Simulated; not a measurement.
## Run report: AlCu, single-point calculation

The run: single-point calculation of AlCu (2 atoms in the cell). Method and program: DFT PBEsol, scalar-relativistic, plane waves, PAW, PAW set soft_1, no spin polarisation.

The structure derives from a Materials Project entry. Figures and captions count atoms from 1; the log counts them from 0 in places.

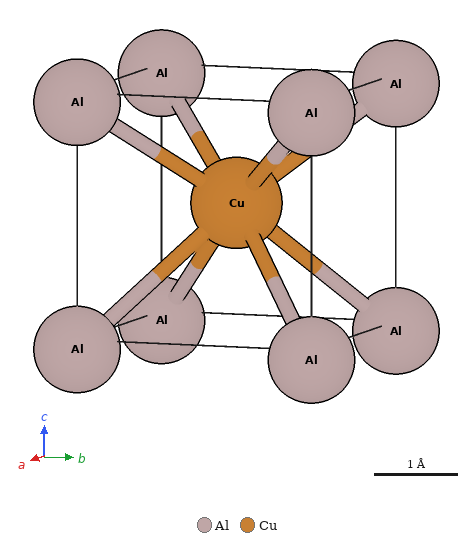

Fig. 1: The structure as given in the input (ball-and-stick view of the cell of the calculation, set on other vectors, seen slightly off an axis). Near neighbours in the crystal (not all of them lie inside the picture): Al has 8 Cu at 2.53 to 2.72 Å; Cu has 8 Al at 2.53 to 2.72 Å.

Input file
```yaml
crystal:
  lattice:
    - [3.0298959828, 0.0, 0.0]
    - [0.0, 3.0298959828, 0.0]
    - [0.0, 0.0, 3.0298959828]
  atoms:
    - { symbol: Al, position: [-0.0389039758, 0.0, 0.0] }
    - { symbol: Cu, position: [0.5165185711, 0.5, 0.5] }
basis:
  ecutwfc: 520.0
kpoints:
  mp_grid: { grid: [16, 16, 16] }
hamiltonian:
  xc: pbesol
  pseudopotentials: { kind: paw, paw: { folder: soft_1 } }
scf:
  occupations: { method: gaussian, width: 0.15 }
output:
  forces: true
  stress: true
  eigenvalues: true
  write_density: true
  write_potential: true
  elf: true
  volumetric_format: npy
```

Machine: 1 thread of Arm Neoverse N1, 98 GiB of memory available, shared host.

Run as:
```bash
dft run input.yaml --threads 1 --pin off --max-ram 2048MiB --backend cpu --events-out ev --progress --plain --runs-dir out
```

Output
```
Warning: [file] the record states the generating functional pbe (its physics header spells it `PBE`), which answers neither for hamiltonian.xc's functional nor for the pbesol family's — results may be inconsistent (PPs are generated against a specific XC)
Warning: [file] the record states the generating functional pbe (its physics header spells it `PBE`), which answers neither for hamiltonian.xc's functional nor for the pbesol family's — results may be inconsistent (PPs are generated against a specific XC)
Engine: dft, aarch64-unknown-linux-gnu
Pseudopotentials: kind: paw
Pseudopotential: Al, paw, valence charge 3, recommended cutoff 420 eV (normal), [file]
Pseudopotential: Cu, paw, valence charge 19, recommended cutoff 420 eV (normal), [file]
Functional definition: PBEsol
  exchange = pbesol_x
  correlation = pbesol_c
Crystal: 2 atoms, lattice volume = 27.815 Å³
Basis set: ecut = 520 eV, 739 PW (Γ), exchange–correlation on 48×48×48 points (8 copies of the dense FFT grid, shifted against one another)
Bands: 15, of which v1, the nominal top of the filled ones, is band 11 counted from 1 (10 counted from 0)
Symmetry: 8 space group operations
Space group: P4mm (ITA 99), of the structure as read, at distance tolerance 3.0e-5 Å
k-points: 405 of 4096 (time reversal used)
Non-local potential: Al, projectors of the file, l = 0: 2, l = 1: 2, l = 2: 1
Non-local potential: Cu, projectors of the file, l = 0: 3, l = 1: 2, l = 2: 3, l = 3: 1
PAW form: soft (Blöchl's): semilocal exchange-correlation on the pseudo side does not see the compensation charge
PAW frozen core: Al, regenerated for the run's functional, and the local potential with it (the file was generated under x = pbe(κ = 0.804, μ = 0.2195149727645171), c = pbe(β = 0.06672455060314922))
PAW frozen core: Cu, regenerated for the run's functional, and the local potential with it (the file was generated under x = pbe(κ = 0.804, μ = 0.2195149727645171), c = pbe(β = 0.06672455060314922))
PAW one-centre angular grid: Al, 110 points (default); XC on 64 Gauss nodes
PAW one-centre angular grid: Cu, 590 points (default); XC on 64 Gauss nodes
Initial density: superposition of atomic densities (chi_scale 0.1, normalization cell, long waves kept (reshape's long-wave potential 0.00 eV rms))
Initial wavefunctions: pseudopotential atomic-orbital guess
Functional: x = pbesol(κ = 0.804, μ = 0.12345679012345678), c = pbesol(β = 0.046)
SCF iter   1: F=—  HF=-7116.003522 eV  |F-HF|=—  |Δ(HF+E_count)|=         —  Δρ=3.23e-1  dr2=1.99e1  ethr=3.10e-3  ⟨swp⟩=4.1  Hψ=27136  notcnv=0
preconditioner: auto → none  [metal: Δε(μ)=0.004 eV  Ē_g=8.034 eV  σ=0.150 eV  W_gap=0.02  n_scr=6 (ndim 8)  ℏωp=26.3 eV  f_vac=0.000  D(μ)=0.87/eV (n_scr^D=6)  sad-step TF]
SCF iter   2: F=—  HF=-7114.304616 eV  |F-HF|=—  |Δ(HF+E_count)|=    1.70e0  Δρ=1.56e-1  dr2=5.22e0  ethr=3.10e-3  ⟨swp⟩=2.5  Hψ=14415  notcnv=0  defer=18
SCF iter   3: F=—  HF=-7113.640549 eV  |F-HF|=—  |Δ(HF+E_count)|=   6.64e-1  Δρ=5.17e-2  dr2=5.42e-1  ethr=3.10e-3  ⟨swp⟩=2.3  Hψ=11235  notcnv=0  defer=18
SCF iter   4: F=—  HF=-7113.556893 eV  |F-HF|=—  |Δ(HF+E_count)|=   8.37e-2  Δρ=1.06e-2  dr2=2.83e-2  ethr=2.46e-3  ⟨swp⟩=2.1  Hψ=10066  notcnv=0  defer=18
SCF iter   5: F=—  HF=-7113.553985 eV  |F-HF|=—  |Δ(HF+E_count)|=   2.91e-3  Δρ=4.91e-3  dr2=5.12e-3  ethr=1.29e-4  ⟨swp⟩=2.1  Hψ=9171  notcnv=0  defer=19
SCF iter   6: F=—  HF=-7113.553213 eV  |F-HF|=—  |Δ(HF+E_count)|=   7.72e-4  Δρ=1.91e-3  dr2=7.70e-4  ethr=2.33e-5  ⟨swp⟩=1.0  Hψ=8098  notcnv=0  defer=19
SCF iter   7: F=—  HF=-7113.553088 eV  |F-HF|=—  |Δ(HF+E_count)|=   1.25e-4  Δρ=4.91e-4  dr2=4.85e-5  ethr=3.50e-6  ⟨swp⟩=1.1  Hψ=6254  notcnv=0  defer=19
SCF iter   8: F=—  HF=-7113.553077 eV  |F-HF|=—  |Δ(HF+E_count)|=   1.11e-5  Δρ=5.54e-6  dr2=4.34e-9  ethr=4.55e-10  ⟨swp⟩=7.7  Hψ=45116  notcnv=0
SCF iter   9: F=-7113.553077 eV  HF=-7113.553077 eV  |F-HF|=1.46e-9  |Δ(HF+E_count)|=   2.83e-9  Δρ=2.63e-6  dr2=1.45e-9  ethr=1.97e-11  ⟨swp⟩=4.0  Hψ=30095  notcnv=0
SCF 1 converged in 9 iterations: F = -7113.553077 eV  dr2 = 1.45e-9
  greatest PAW one-centre occupation: 1.000 electrons in one spin orbital (limit 2), on the Cu atom at site 1 (counted from 0), in its partial waves of l = 0
```

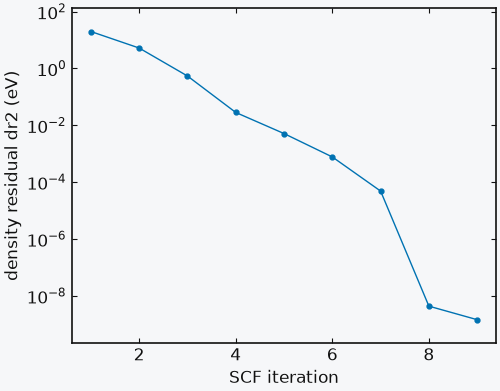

Fig. 2: Convergence of the self-consistent field: density residual dr2 against the SCF iteration. The residual falls at every step.

```
SCF converged after 9 iterations
Free energy (F): -7113.553077 eV
Harris-Foulkes:  -7113.553077 eV  (|F-HF|=1.46e-9)
Internal energy: -7113.545964 eV  (E = F + TS)
E sigma→0 (E₀):  -7113.549520 eV
Entropy (-TS):   -0.007113 eV (-3.556 meV/atom)
Fermi energy:    12.206263 eV
--- Per-component energies (eV) ---
  E_band       = -446.220259
  E_kinetic    = 285.112043
  E_local      = -5724.196413  (includes V_loc(G=0)·N_el)
  E_nonlocal   = 899.084876
  E_hartree    = 2477.048961
  E_xc         = -106.463063
  E_vxc        = -118.896860  (∫ρ·V_xc dr)
  E_paw        = -2234.246891  (= ΣΔE_a)
  E_vpaw       = -741.418442  (= ΣTr[D̂ρ^β])
  E_aug_tail   = 0.000352  (compensation charges beyond the density's cutoff)
  E_ewald      = -2710.111171
  E_core_change = 0.225342  (= ΣΔE_core)
  E_smearing   = -0.007113  (= −TS)
  E_closure    = -0.000000  (closes the sum)
  Σ components = -7113.553077   (vs F -7113.553077, Δ=0.00e0)
--- Forces (eV/Å), atoms counted from 1 ---
  atom   1  Al     0.52906578     0.00000000     0.00000000
  atom   2  Cu    -0.52907444    -0.00000000     0.00000000
  max |Σ_I F_I| component: 8.67e-6 eV/Å
--- Stress (GPa, compression-positive) ---
       -7.307722      -0.000000       0.000000
       -0.000000      -6.583984       0.000000
        0.000000       0.000000      -6.583984
  P = ⅓ Tr σ = -6.8252 GPa (-68.252 kbar)
--- Band table (eV; the first three rows and the last of 405) ---
  k-point 0: bands = ["-101.3170", "-58.8345", "-58.8345", "-58.8240", "1.0097", "7.5109", "7.5269", "8.4788", "8.4968", "8.4968", "15.9746", "15.9746", "16.0293", "18.4940", "18.5179"]
  k-point 1: bands = ["-101.3170", "-58.8348", "-58.8345", "-58.8239", "1.0742", "7.5150", "7.5352", "8.4601", "8.4793", "8.4993", "15.1752", "16.0529", "16.1243", "18.5231", "19.1493"]
  k-point 2: bands = ["-101.3169", "-58.8355", "-58.8345", "-58.8239", "1.2673", "7.5185", "7.5605", "8.4095", "8.4306", "8.5048", "13.7945", "16.2842", "16.3541", "18.5939", "19.9885"]
  k-point 404: bands = ["-101.3160", "-58.8403", "-58.8403", "-58.8296", "6.9711", "7.0032", "7.0032", "8.8712", "8.8810", "12.8990", "12.8990", "13.0496", "13.7462", "14.5176", "14.5231"]
```

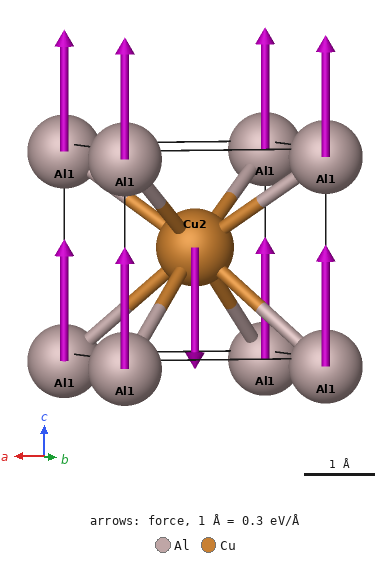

Fig. 3: Forces on the atoms as pink arrows (ball-and-stick view of the cell of the calculation, set on other vectors, seen at an oblique angle; atoms are numbered from 1 in the order of the input). The largest act on Cu2 (0.53 eV/Å); Al1 (0.53 eV/Å). The geometry is not a stationary point of this energy.

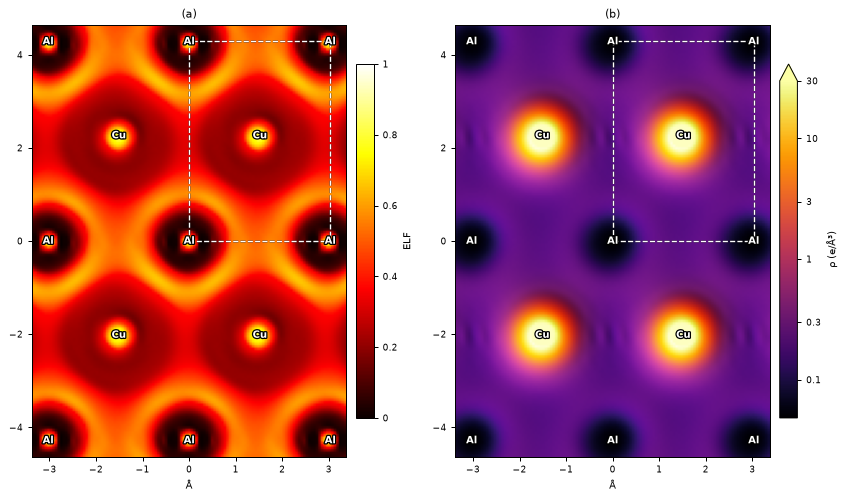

Fig. 4: (a) electron localisation function; (b) valence charge density (pseudo) on the (101̄) plane of the conventional cell. The section cuts through Al and Cu sites. Away from the nuclei the density in this plane falls to 0.16 e/Å³ at its lowest. The strong features right at Cu lie inside the PAW spheres (semicore, d or f shells) and say nothing about bonding. In a PAW calculation such maps are meaningful between the atoms, not at the nuclei.

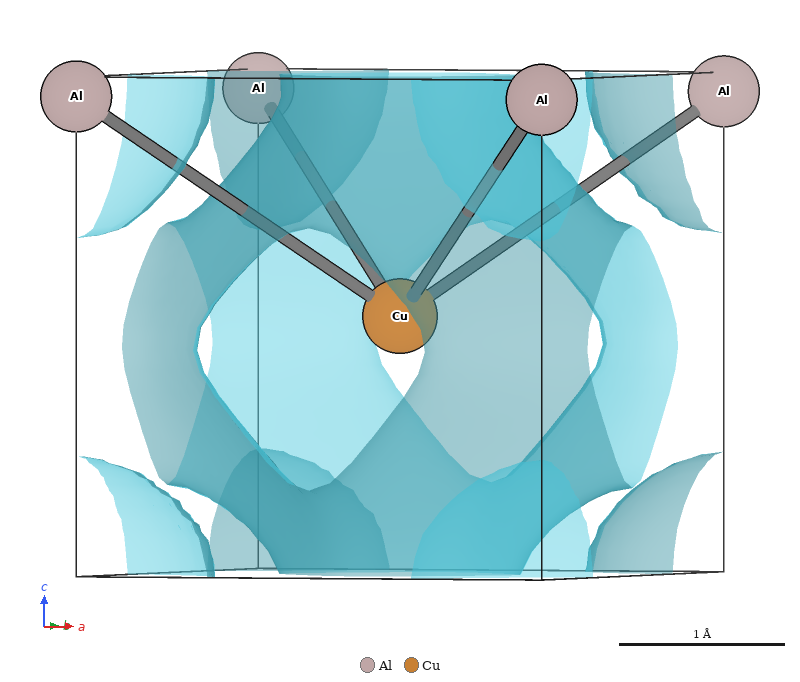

Fig. 5: Isosurface of the electron localisation function at 0.4 (cyan), seen at an oblique angle. Core shells and regions of very low density are left out. Sticks mark near contacts. The outline is the cell set on symmetry axes. Along the contacts the grid gives the following. Al–Cu (2.53 Å): the ELF is about 0.45 at the midpoint (nearly free electrons, as in a simple metal).

Results in brief

```csv
quantity,value
outcome,converged
space group (tolerance 0.01 Å),P4mm (99)
electrons treated,22
free energy,−7113.5531 eV
Fermi energy,12.206 eV
gap on the k-point mesh,none (metallic)
pressure,−6.83 GPa
largest force (length of the vector),0.529 eV/Å
wall time,59 s
peak memory,0.5 GiB
```

Notes

The program warns: the PAW datasets were made with another functional. The cell is under a tension of 6.8 GPa at this level, so it is not at its equilibrium volume.
